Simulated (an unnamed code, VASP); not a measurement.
## Cross-check of CdF2 between VASP and the unnamed code

Aim: how closely do two programs agree when they are given the same cell, functional and k mesh? The cell comes out of the VASP series on this material, whose earlier steps may have relaxed, scaled or displaced it; both programs get it as it stands.

Main program and level: unnamed code; plane waves, with VASP 6.6.1 beside it; relaxation of cell and atoms at r2SCAN.

## Step 1: Starting point

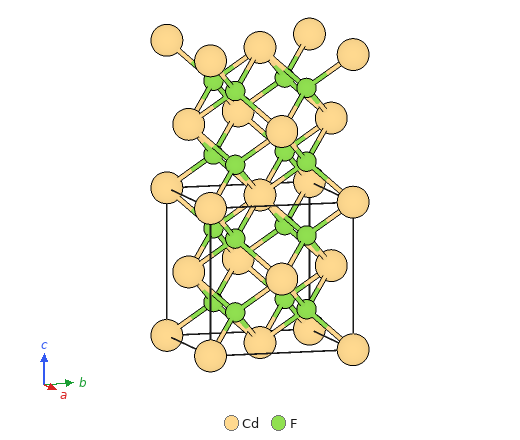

The cell as given, slightly off an axis (cadmium orange, fluorine green). 1×1×2 cells are drawn. This picture shows the conventional cell, with its axes. Some periodic images of atoms are drawn too.

Coordinates:

```cif
data_structure
_symmetry_space_group_name_H-M 'Fm-3m'
_symmetry_Int_Tables_number 225
_cell_length_a 5.4040
_cell_length_b 5.4040
_cell_length_c 5.4040
_cell_angle_alpha 90.000
_cell_angle_beta 90.000
_cell_angle_gamma 90.000
_cell_volume 157.81
loop_
_atom_site_label
_atom_site_type_symbol
_atom_site_symmetry_multiplicity
_atom_site_Wyckoff_symbol
_atom_site_fract_x
_atom_site_fract_y
_atom_site_fract_z
_atom_site_occupancy
Cd1 Cd 4 a 0.00000 0.00000 0.00000 1
F1 F 8 c 0.25000 0.25000 0.75000 1
```

## Step 2: VASP: relaxation of cell and atoms, r2SCAN

The relaxed volume is the usual yardstick between codes: its relative difference is about their pressure difference at one cell divided by the bulk modulus.

Lines of VASP's logs that name or quote its potential files are left out.

Input file INCAR:

```
SYSTEM = CdF2
PREC = Accurate
ENCUT = 520
EDIFF = 1E-06
NELM = 100
ISMEAR = 0
SIGMA = 0.03
LREAL = .FALSE.
ALGO = Normal
METAGGA = R2SCAN
LASPH = .TRUE.
NBANDS = 19
LORBIT = 11
LWAVE = .FALSE.
LCHARG = .FALSE.
KPAR = 4
IBRION = 2
NSW = 50
ISIF = 3
EDIFFG = -0.006
```

Input file POSCAR:

```
CdF2
1.0
    0.0000000000      2.7019823676      2.7019823676
    2.7019823676      0.0000000000      2.7019823676
    2.7019823676      2.7019823676      0.0000000000
Cd F
1 2
Direct
    0.0000000000      0.0000000000      0.0000000000
    0.7500000000      0.7500000000      0.7500000000
    0.2500000000      0.2500000000      0.2500000000
```

Input file KPOINTS:

```
Automatic mesh
0
Gamma
8 8 8
0 0 0
```

The projector-augmented-wave data sets are Cd and F (PBE family, release 64).

Started as:

```sh
mpirun -np 4 vasp_std
```

Numbers of over 12 decimals in the logs are rounded to 6 here.

The log of the run:

```text
[banner, memory and clock lines left out]
running    4 mpi-ranks, on    1 nodes
 distrk:  each k-point on    1 cores,    4 groups
 distr:  one band on    1 cores,    1 groups

 POSCAR found type information on POSCAR CdF
 POSCAR found :  2 types and       3 ions
|                                                                             |
|               ----> ADVICE to this user running VASP <----                  |
|                                                                             |
|     You enforced a specific xc type in the INCAR file but a different       |
|     [... a line on the potential file left out ...]
|     I HOPE YOU KNOW WHAT YOU ARE DOING!                                     |
|                                                                             |

 LDA part: xc-table for (None), standard interpolation
 POSCAR, INCAR and KPOINTS ok, starting setup
 FFT: planning ... GRIDC
 FFT: planning ... GRID_SOFT
 FFT: planning ... GRID
 WAVECAR not read
 entering main loop
       N       E                     dE             d eps       ncg     rms          rms(c)
DAV:   1     0.174215506945E+03    0.17422E+03   -0.15967E+04  1126   0.141E+03
DAV:   2    -0.342202871271E+02   -0.20844E+03   -0.20137E+03  1181   0.362E+02
DAV:   3    -0.431242869917E+02   -0.89040E+01   -0.88790E+01  1234   0.836E+01
DAV:   4    -0.431623573391E+02   -0.38070E-01   -0.38068E-01  1168   0.563E+00
DAV:   5    -0.431624849182E+02   -0.12758E-03   -0.12758E-03  1225   0.306E-01    0.854E+00
DAV:   6    -0.336753230999E+02    0.94872E+01   -0.42530E+00  1141   0.447E+01    0.931E+00
DAV:   7    -0.336956163118E+02   -0.20293E-01   -0.14504E+00  1144   0.109E+01    0.498E+00
DAV:   8    -0.337268332407E+02   -0.31217E-01   -0.17836E-01  1211   0.593E+00    0.172E+00
DAV:   9    -0.337200675035E+02    0.67657E-02   -0.67947E-02  1102   0.269E+00    0.252E-01
DAV:  10    -0.337212354328E+02   -0.11679E-02   -0.75978E-03  1144   0.837E-01    0.292E-01
DAV:  11    -0.337211998732E+02    0.35560E-04   -0.24928E-03  1120   0.477E-01    0.139E-01
DAV:  12    -0.337211415334E+02    0.58340E-04   -0.14384E-04  1153   0.212E-01    0.358E-02
DAV:  13    -0.337211298464E+02    0.11687E-04   -0.24314E-05  1189   0.554E-02    0.183E-02
DAV:  14    -0.337211261010E+02    0.37454E-05   -0.43756E-05  1123   0.625E-02    0.159E-02
DAV:  15    -0.337211247819E+02    0.13191E-05   -0.15884E-06   804   0.117E-02    0.712E-03
DAV:  16    -0.337211244572E+02    0.32465E-06   -0.11445E-06   631   0.101E-02
   1 F= -.33721124E+02 E0= -.33721124E+02  d E =-.337211E+02
 curvature:   0.00 expect dE= 0.000E+00 dE for cont linesearch  0.000E+00
 trial: gam= 0.00000 g(F)=  0.891E-48 g(S)=  0.166E-05 ort = 0.000E+00 (trialstep = 0.100E+01)
 search vector abs. value=  0.166E-05
 reached required accuracy - stopping structural energy minimisation
```

From OUTCAR (step 2):

```text
ion  position               nearest neighbor table
   1  0.000  0.000  0.000-   2 2.34   3 2.34   2 2.34   2 2.34   2 2.34   3 2.34   3 2.34   3 2.34

  LATTYP: Found a face centered cubic cell.
 ALAT       =     5.4039647352

 Subroutine GETGRP returns: Found 48 space group operations
 (whereof 48 operations were pure point group operations)

The static configuration has the point symmetry O_h .

 Found     29 irreducible k-points:

   k-points           NKPTS =     29   k-points in BZ     NKDIM =     29   number of bands    NBANDS=     19

   dimension x,y,z NGX =    28 NGY =   28 NGZ =   28
   dimension x,y,z NGXF=    56 NGYF=   56 NGZF=   56

   ENCUT  =  520.0 eV  38.22 Ry    6.18 a.u.   7.10  7.10  7.10*2*pi/ulx,y,z

   NELECT =      26.0000    total number of electrons

 k-points in reciprocal lattice and weights: Automatic mesh
   0.00000000  0.00000000  0.00000000       0.002
   0.12500000  0.00000000  0.00000000       0.016
   0.25000000  0.00000000  0.00000000       0.016
   0.37500000  0.00000000  0.00000000       0.016
   0.50000000  0.00000000  0.00000000       0.008
   0.12500000  0.12500000  0.00000000       0.012
   0.25000000  0.12500000  0.00000000       0.047
   0.37500000  0.12500000  0.00000000       0.047
   0.50000000  0.12500000  0.00000000       0.047
[...]
-0.37500000  0.50000000  0.12500000       0.023
  -0.25000000  0.50000000  0.25000000       0.012

 average (electrostatic) potential at core
       1 -44.7045       2 -82.3658       3 -82.3658

 E-fermi :  -1.7978

 k-point     1 :       0.0000    0.0000    0.0000
  band No.  band energies     occupation
    ...
      9      -2.8998      2.00000
     10      -2.8998      2.00000
     11      -2.4489      2.00000
     12      -2.4488      2.00000
     13      -2.4488      2.00000
     14       1.7843      0.00000
     15      11.6309      0.00000
     16      11.6309      0.00000
     17      11.6309      0.00000
     18      15.9032      0.00000
    ...

 k-point     2 :       0.1250    0.0000    0.0000
  band No.  band energies     occupation
    ...
      9      -3.0053      2.00000
     10      -3.0053      2.00000
     11      -2.5420      2.00000
     12      -2.4346      2.00000
     13      -2.4346      2.00000
     14       2.3421      0.00000
     15      10.8063      0.00000
     16      11.8714      0.00000
     17      11.8714      0.00000
     18      17.0446      0.00000
    ...

 k-point     3 :       0.2500    0.0000    0.0000
  band No.  band energies     occupation
    ...
      9      -3.2839      2.00000
     10      -3.2839      2.00000
     11      -3.0387      2.00000
     12      -2.3963      2.00000
     13      -2.3963      2.00000
     14       3.6405      0.00000
     15       9.5311      0.00000
     16      12.5007      0.00000
     17      12.5008      0.00000
     18      17.7249      0.00000
    ...

  Total       -0.0058579     -0.0058579     -0.0058579     -0.0000000      0.0000000      0.0000000
  in kB       -0.2378900     -0.2378900     -0.2378900     -0.0000000      0.0000000      0.0000000
  external PRESSURE =      -0.2378900 kB  Pullay stress =       0.0000000 kB

  energy-cutoff  :      520.00
  volume of cell :       39.45
      direct lattice vectors                 reciprocal lattice vectors
     0.000000000  2.701982368  2.701982368    -0.185049320  0.185049320  0.185049320
     2.701982368  0.000000000  2.701982368     0.185049320 -0.185049320  0.185049320
     2.701982368  2.701982368  0.000000000     0.185049320  0.185049320 -0.185049320

 POSITION                                       TOTAL-FORCE (eV/Angst)
 -----------------------------------------------------------------------------------
      0.00000      0.00000      0.00000        -0.000000     -0.000000      0.000000
      4.05297      4.05297      4.05297        -0.000000      0.000000     -0.000000
      1.35099      1.35099      1.35099         0.000000     -0.000000      0.000000
 -----------------------------------------------------------------------------------
    total drift:                                0.000000      0.000000      0.000000

  FREE ENERGIE OF THE ION-ELECTRON SYSTEM (eV)
  ---------------------------------------------------
  free  energy   TOTEN  =       -33.7211244572 eV

  energy  without entropy=      -33.7211244572  energy(sigma->0) =      -33.72112446

 reached required accuracy - stopping structural energy minimisation

 total charge
# of ion       s       p       d       tot
------------------------------------------
    1        0.206   0.179   9.704  10.089
    2        1.742   4.371   0.000   6.114
    3        1.742   4.371   0.000   6.114
--------------------------------------------------
tot          3.691   8.922   9.704  22.316

[... 3 further parts left out ...]
```

CONTCAR:

```
CdF2
   1.00000000000000
     0.0000000000000000    2.7019823675999999    2.7019823675999999
     2.7019823675999999    0.0000000000000000    2.7019823675999999
     2.7019823675999999    2.7019823675999999    0.0000000000000000
  Cd              F
     1     2
Direct
     0.0000000000000000    0.0000000000000000    0.0000000000000000
     0.7500000000000000    0.7500000000000000    0.7500000000000000
     0.2500000000000000    0.2500000000000000    0.2500000000000000
```

## Step 3: unnamed code: relaxation of cell and atoms, r2SCAN

The unnamed code runs on its default PAW (the set named soft_2) files.

The same cell, functional, mesh and smearing now go to the unnamed code, which takes its cutoff from its data sets.

Input file input.yaml:

```yaml
crystal:
  lattice:
    - [0.0, 2.7019823676, 2.7019823676]
    - [2.7019823676, 0.0, 2.7019823676]
    - [2.7019823676, 2.7019823676, 0.0]
  atoms:
    - { symbol: Cd, position: [0.0, 0.0, 0.0] }
    - { symbol: F, position: [0.75, 0.75, 0.75] }
    - { symbol: F, position: [0.25, 0.25, 0.25] }
hamiltonian:
  xc: r2scan
  pseudopotentials: { kind: paw }
kpoints:
  mp_grid: { grid: [8, 8, 8] }
scf:
  occupations: { method: gaussian, width: 0.03 }
relax:
  f_tol: 0.01
  max_steps: 60
  cell: { stress_tol: 0.05 }
output:
  forces: true
  stress: true
```

Started as:

```sh
dft run input.yaml --threads 4 --pin off --max-ram 9216MiB --backend cpu --events-out ev --progress --plain --runs-dir out
```

The log of the run:

```text
Engine: dft, aarch64-unknown-linux-gnu
Pseudopotentials: kind: paw
Pseudopotential: Cd, paw, valence charge 20, recommended cutoff 500 eV (meta_gga), Cd.paw
Pseudopotential: F, paw, valence charge 7, recommended cutoff 500 eV (meta_gga), F.paw
Functional definition: r2SCAN
  parameter k0 = 0.174
  parameter k1 = 0.065
  parameter a1 = 4.9479
  exchange = r2scan_x(k0 = k0, k1 = k1, a1 = a1)
  correlation = r2scan_c
Crystal: 3 atoms, lattice volume = 39.453 Å³
Basis set: ecut = 500 eV, 965 PW (Γ), exchange–correlation on 120×120×120 points (64 copies of the dense FFT grid, shifted against one another)
Bands: 21, of which v1, the nominal top of the filled ones, is band 17 counted from 1 (16 counted from 0)
Symmetry: 48 space group operations
Space group: Fm-3m (ITA 225), of the structure as read, at distance tolerance 3.4e-5 Å
k-points: 29 of 512
Non-local potential: Cd, projectors of the file, l = 0: 3, l = 1: 2, l = 2: 2, l = 3: 1
Non-local potential: F, projectors of the file, l = 0: 2, l = 1: 2, l = 2: 1
PAW form: soft (Blöchl's): semilocal exchange-correlation on the pseudo side does not see the compensation charge
PAW frozen core: Cd, regenerated for the run's functional (the file was generated under x = pbe(κ = 0.804, μ = 0.219515), c = pbe(β = 0.066725))
PAW frozen core: F, regenerated for the run's functional (the file was generated under x = pbe(κ = 0.804, μ = 0.219515), c = pbe(β = 0.066725))
PAW one-centre angular grid: Cd, 590 points (default); XC on 160 Gauss nodes
PAW one-centre angular grid: F, 302 points (default); XC on 160 Gauss nodes
Initial density: superposition of atomic densities (neutral atoms: chi_scale 0, normalization atom), corrected by the library's trained network
Initial wavefunctions: pseudopotential atomic-orbital guess
Functional: x = r2scan, c = r2scan; τ floored in thin density (d = 2e-4 eV/Å³)
SCF iter   1: F=—  HF=-9889.348532 eV  |F-HF|=—  |Δ(HF+E_count)|=         —  Δρ=1.09e-2  dr2=3.67e-2  dr2_τ=7.55e-2  ethr=1.77e-3  ⟨swp⟩=5.7  Hψ=2558  notcnv=0
preconditioner: auto → none  [insulator: Δε(μ)=3.910 eV  Ē_g=17.646 eV  σ=0.030 eV  W_gap=1.00  n_scr=14 (ndim 8)  ℏωp=30.1 eV  f_vac=0.143  D(μ)=0.00/eV (n_scr^D=0)  ε∞_Penn≈3.9]
SCF iter   2: F=—  HF=-9889.377513 eV  |F-HF|=—  |Δ(HF+E_count)|=   2.90e-2  Δρ=6.36e-3  dr2=4.94e-3  dr2_τ=1.71e-3  ethr=1.08e-4  ⟨swp⟩=2.6  Hψ=1355  notcnv=0
SCF iter   3: F=—  HF=-9889.377075 eV  |F-HF|=—  |Δ(HF+E_count)|=   4.38e-4  Δρ=2.39e-3  dr2=9.55e-4  dr2_τ=2.51e-4  ethr=1.45e-5  ⟨swp⟩=2.0  Hψ=1073  notcnv=0
SCF iter   4: F=—  HF=-9889.377134 eV  |F-HF|=—  |Δ(HF+E_count)|=   5.93e-5  Δρ=8.40e-4  dr2=1.39e-4  dr2_τ=1.77e-5  ethr=2.81e-6  ⟨swp⟩=2.1  Hψ=884  notcnv=0
SCF iter   5: F=—  HF=-9889.377124 eV  |F-HF|=—  |Δ(HF+E_count)|=   1.09e-5  Δρ=1.37e-4  dr2=3.82e-6  dr2_τ=8.16e-7  ethr=4.09e-7  ⟨swp⟩=2.8  Hψ=1122  notcnv=0
SCF iter   6: F=—  HF=-9889.377117 eV  |F-HF|=—  |Δ(HF+E_count)|=   6.76e-6  Δρ=3.51e-5  dr2=3.73e-7  dr2_τ=2.90e-8  ethr=1.12e-8  ⟨swp⟩=2.7  Hψ=1067  notcnv=0
SCF iter   7: F=-9889.377117 eV  HF=-9889.377117 eV  |F-HF|=2.73e-9  |Δ(HF+E_count)|=   3.29e-8  Δρ=4.69e-6  dr2=6.19e-9  dr2_τ=5.57e-10  ethr=2.94e-10  ⟨swp⟩=4.0  Hψ=1956  notcnv=0
SCF 1 converged in 7 iterations: F = -9889.377117 eV  dr2 = 6.19e-9
  greatest PAW one-centre occupation: 1.003 electrons in one spin orbital (limit 2), on the Cd atom at site 0 (counted from 0), in its partial waves of l = 1
relax step   1: F+E_penalty+E_count = -9889.37711675 eV  Δ(F+E_penalty+E_count) = +0.000e0 eV  max|allowed force component| = 4.048e-18 eV/Å  Δτ_max = 0.0000 Å  P = -0.952 GPa  Ω = 39.453 Å³  (7 SCF iters, dr2 threshold 1.00e-7 eV, accepted)
[...]
relax step   2: F+E_penalty+E_count = -9889.37848824 eV  Δ(F+E_penalty+E_count) = -1.371e-3 eV  max|allowed force component| = 2.197e-17 eV/Å  Δτ_max = 0.0000 Å  P = -0.027 GPa  Ω = 39.122 Å³  energy of the carried Pulay correction = +3.543e-4 eV  (5 SCF iters, dr2 threshold 3.00e-7 eV, accepted)
[...]
relax step   3: F+E_penalty+E_count = -9889.37806691 eV  Δ(F+E_penalty+E_count) = +4.213e-4 eV  max|allowed force component| = 1.773e-17 eV/Å  Δτ_max = 0.0000 Å  P = -0.021 GPa  Ω = 39.122 Å³  stress off target by 2.13e-2 GPa  SCF on the basis re-selected at this cell (its energy is not comparable with the rows above)  (5 SCF iters)
basis re-selected at this cell: Δ(F+E_penalty+E_count) = +4.213e-4 eV, ΔP = +0.005 GPa vs the last step (what re-selecting the basis moved, of the pressure what is left beyond the Pulay correction that the steps carried, after the strain that the cell walked since its last selection, with what the two solves' SCF thresholds leave and, on support functions, any second-order correction that the steps lacked; it is no m [...]
SCF converged after 5 iterations
Free energy (F): -9889.378067 eV
Harris-Foulkes:  -9889.378067 eV  (|F-HF|=1.64e-11)
Internal energy: -9889.378067 eV  (E = F + TS)
E sigma→0 (E₀):  -9889.378067 eV
Fermi energy:    7.766731 eV
--- Per-component energies (eV) ---
  E_band       = -519.824505
  E_kinetic    = 922.459260
  E_local      = -4242.473049  (includes V_loc(G=0)·N_el)
  E_nonlocal   = 184.171601
  E_hartree    = 1882.307591
  E_xc         = -326.081641
  E_vxc        = -476.243219  (∫ρ·V_xc dr)
  E_paw        = -4515.869331  (= ΣΔE_a)
  E_vpaw       = -705.965589  (= ΣTr[D̂ρ^β])
  E_aug_tail   = 0.002266  (compensation charges beyond the density's cutoff)
  E_vtau       = 33.609075  (kinetic-family band-sum trace: ∫τ·v_τ [+ j·A + Jᵃ·Aᵃ] dr)
  E_ewald      = -3793.267211
  E_core_change = -0.627554  (= ΣΔE_core)
  E_smearing   = -0.000000  (= −TS)
  E_closure    = 0.000000  (closes the sum)
  Σ components = -9889.378067   (vs F -9889.378067, Δ=0.00e0)
--- Forces (eV/Å), atoms counted from 1 ---
  atom   1  Cd     0.00000000    -0.00000000    -0.00000000
  atom   2  F     -0.00000000    -0.00000000    -0.00000000
  atom   3  F      0.00000000     0.00000000     0.00000000
  max |Σ_I F_I| component: 2.31e-18 eV/Å
--- Stress (GPa, compression-positive) ---
       -0.021277      -0.000000       0.000000
       -0.000000      -0.021277      -0.000000
       -0.000000      -0.000000      -0.021277
  P = ⅓ Tr σ = -0.0213 GPa (-0.213 kbar)
--- Relaxed structure (2 steps of the walk, 2 accepted, 1 SCFs on fresh bases) ---
  F+E_penalty+E_count = -9889.37806691 eV   max|allowed force component| = 1.773e-17 eV/Å   (the final SCF, on the basis selected at the relaxed cell)
  cell:  # Å, volume = 39.1224 Å³
    - [0, 2.694419, 2.694419]
    - [2.694419, 0, 2.694419]
    - [2.694419, 2.694419, 0]
  atoms:
    - { symbol: Cd, position: [0, 0, 0] }
    - { symbol: F, position: [0.750000, 0.750000, 0.750000] }
    - { symbol: F, position: [0.25, 0.25, 0.25] }
```

The job ended after 2.9 s (4 threads of Arm Neoverse V1, shared host; peak memory 0.45 GiB).

## Step 4: Differences

Known differences besides the PAW data sets themselves: VASP keeps PBE cores, the unnamed code makes them for the functional; both relaxations stop at a tolerance, which leaves soft axes loose, and VASP keeps its plane-wave basis; the data sets hold 34 valence electrons in the unnamed code (default PAW (the set named soft_2) files) and 26 in VASP; the cutoff is 500 eV in the unnamed code and 520 eV in VASP; the unnamed code adds a Pulay correction to the stress that steers its cell, VASP none. Total energies have different zeros and are not compared.

Compared:

```
                                         quantity  unnamed  VASP  difference
                                      volume (Å³)   39.12  39.45     -0.84 %
edge a after relaxation, in the typed setting (Å)   3.811  3.821     -0.28 %
```

The walks stopped with -0.02 GPa left in the unnamed code and -0.02 GPa in VASP; each walk ends within a tolerance, so the volume difference is uncertain by about these residues over the bulk modulus, most in soft cells.

## Step 5: Summary of results

```yaml
difference_in_volume_relaxation_of_cell_and_atoms_r2scan: -0.84 %
```

What this shows: The difference in volume is -0.84 % (relaxation of cell and atoms, r2SCAN), within the 1.2 % picked in this series as the mark of a large difference, as far as the stopping tolerances let one tell. Differences of this kind measure data sets and numerical settings, not the functional's error against experiment.

[Lines on the potential files, build, host, timing and source positions are cut from VASP's logs without a mark.]

[Logs are printed without paths, hosts, clocks, repeated set-up lines and the standing remarks that a program may print on its own settings, such as how far it seeks lower states.]

[Hosts, paths, dates, database ids (printed as entryN), source tags and the programs' standing remarks are cut or masked in the printed files.]
